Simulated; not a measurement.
**BH₃Cl (doublet): inputs that go wrong at distance B1–H4 along a hydrogen transfer = 1.415 Å**

2 inputs are run for BH₃Cl (doublet) as typed; the log has to tell whether the result can be used and what must change.

Program: an electronic-structure code, Gaussian basis. Level of theory: the settings change from run to run. These are calculated values, not measurements.

19 further runs of the same task are left out: 9 for a known fault of the program, 1 for a mislabelled method, 5 that didn't finish, 4 set aside as unsound or not needed.

### 1 What is computed

The geometry derives from fragments relaxed apart (PBE0/def2-TZVP) and kept rigid, so it is no stationary point. A hydrogen atom is moved between rigid fragments.

5 atoms, charge 0, spin multiplicity 2.

Atoms are counted from 1 here; the program's logs count them from 0.

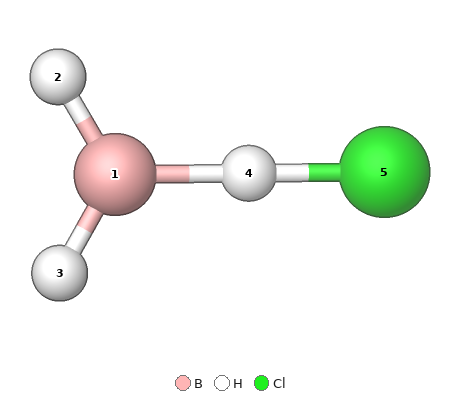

The structure; boron pink, hydrogen white, chlorine green; atoms are numbered from 1 in the order of the file.

### 2 Attempt 1

Input file in.yaml:

```yaml
crystal:
  periodic: [false, false, false]
  atoms:
    - {symbol: B, position_ang: [-2.057428, 0.000000, 0.000000]}
    - {symbol: H, position_ang: [-2.654162, 1.033571, 0.000000]}
    - {symbol: H, position_ang: [-2.654162, -1.033571, 0.000000]}
    - {symbol: H, position_ang: [-0.642428, 0.000000, 0.000000]}
    - {symbol: Cl, position_ang: [0.796572, 0.000000, 0.000000]}
basis:
  gaussian: {orbitals: cc-pVDZ, fitting: {mean_field: def2-universal-jkfit}}
magnetization: {spin_polarized: false, initial_magnetization: 1}
correlation: {active_space: {window: {electrons: 3, orbitals: 2}, states: [{multiplicity: 2, weights: [0.5, 1, 1, 1]}]}}
output: {forces: true}
```

Started as:

```console
$ dft run in.yaml --threads 1 --pin off --events-out ev --progress --plain --max-ram 2393MiB
```

Standard output:

```text
Functional definition: HF
  name "HF"
  cite "Fock, Z. Phys. 61, 126 (1930) doi:10.1007/BF01340294"
  parent pbe
  exchange = exact_x
  correlation = 0
257 factors; integrals over basis functions are off by at most 2.6e-1 eV
mean field evaluation 1: about -13218.8062 eV, gradient 1.4e1 eV
mean field evaluation 2: about -13219.7164 eV, gradient 6.3e0 eV
mean field evaluation 4: about -13219.8921 eV, gradient 1.7e-1 eV
mean field evaluation 8: about -13219.8923 eV, gradient 1.9e-6 eV
mean field -13219.89232172 eV, -485.8220820583 hartree, gradient 1.9e-6 eV, S^2 0.750000; 0 other end points of the search recorded, 0 dependent functions left out
reference -13219.89232172 eV, -485.8220820583 hartree; 13, 12 occupied and 34, 35 virtual orbitals, 257 factors
Error: 4 states are sought, and the space of determinants holds 2 states of this symmetry and spin
```

Run time: 0.15 s. Hardware: 1 thread of Arm Neoverse V1, shared host.

Diagnosis: The run stopped with an error. It says: «4 states are sought, and the space of determinants holds 2 states of this symmetry and spin». Cure: ask for fewer states or enlarge the space.

### 3 Attempt 2

Input file in.yaml:

```yaml
crystal:
  periodic: [false, false, false]
  atoms:
    - {symbol: B, position_ang: [-2.057428, 0.000000, 0.000000]}
    - {symbol: H, position_ang: [-2.654162, 1.033571, 0.000000]}
    - {symbol: H, position_ang: [-2.654162, -1.033571, 0.000000]}
    - {symbol: H, position_ang: [-0.642428, 0.000000, 0.000000]}
    - {symbol: Cl, position_ang: [0.796572, 0.000000, 0.000000]}
basis:
  gaussian: {orbitals: 6-31G}
magnetization: {spin_polarized: false, initial_magnetization: 1}
hamiltonian: {xc: r2scan}
correlation: {active_space: {window: {electrons: 3, orbitals: 3}}}
```

Same command.

Standard output:

```text
Error: invalid value for `correlation.active_space`: it starts from restricted Hartree–Fock orbitals; set hamiltonian.xc: hf without magnetization.spin_polarized
```

It took 0.03 s on 1 thread of Arm Neoverse V1, shared host.

What is wrong: The run was refused. An active space is asked on a functional's orbitals. Fix: start from Hartree-Fock.

### 4 How the runs ended

```tsv
attempt	level	ended	cause	time
1	CASSCF(3,2)/cc-pVDZ	stopped by an error	4 states are sought, and the space of determinants holds 2 states of this symmetry and spin	0.15 s
2	CASSCF(3,3)/6-31G	refused	an active space is asked on a functional's orbitals	0.03 s
```

1 stopped by an error, 1 refused.
